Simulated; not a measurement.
# Monte Carlo simulation of the spins in NiO

NiO, cubic, space group Fm3̄m (No. 225), with a = 4.172 Å. Classical Heisenberg spins (512 of them), simulated by Monte Carlo with exchange couplings computed with PBEsol with a Hubbard term (U − J = 6.0 eV on Ni, a chosen value on which the result depends).

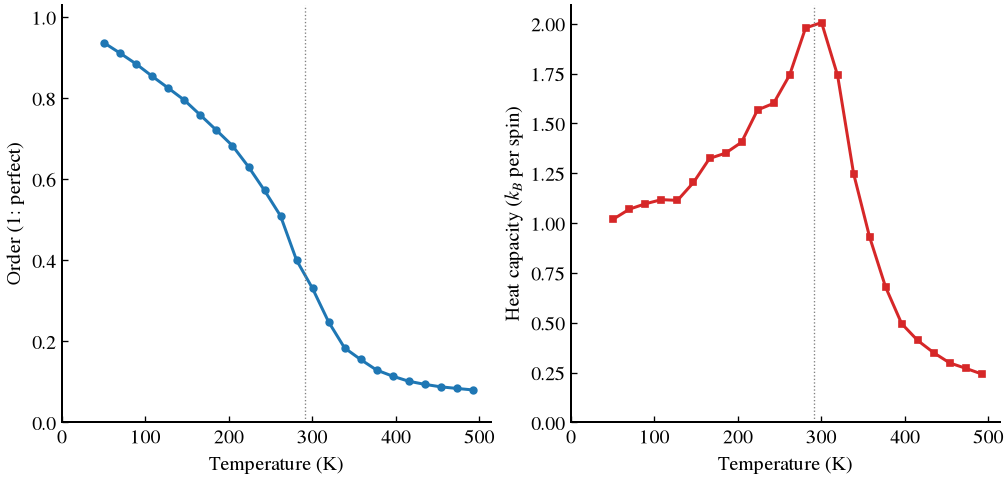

The heat capacity peaks near 292 K, where the antiferromagnetic order breaks down; the grid of temperatures makes this uncertain by some 19 K. Mean-field theory with the same couplings puts the transition at 428 K, about 50 % higher, because it leaves out the fluctuations of neighbouring spins. The measured transition lies at 525 K. Above the peak a little order remains because the simulated piece of crystal is finite, and the scatter of the points is statistical. Towards low temperature the heat capacity tends to one k_B per spin, not to zero: the spins are classical vectors.

The run (SCF, exchange couplings and bands, from a saved state, PBEsol+U, spin-polarised, NiO, 4 atoms, k-mesh 12×12×6, cutoff 420 eV) took 3.4 min on 4 threads of Intel Xeon Platinum 8488C (Sapphire Rapids), shared host. The earlier runs whose files it reads are not counted.
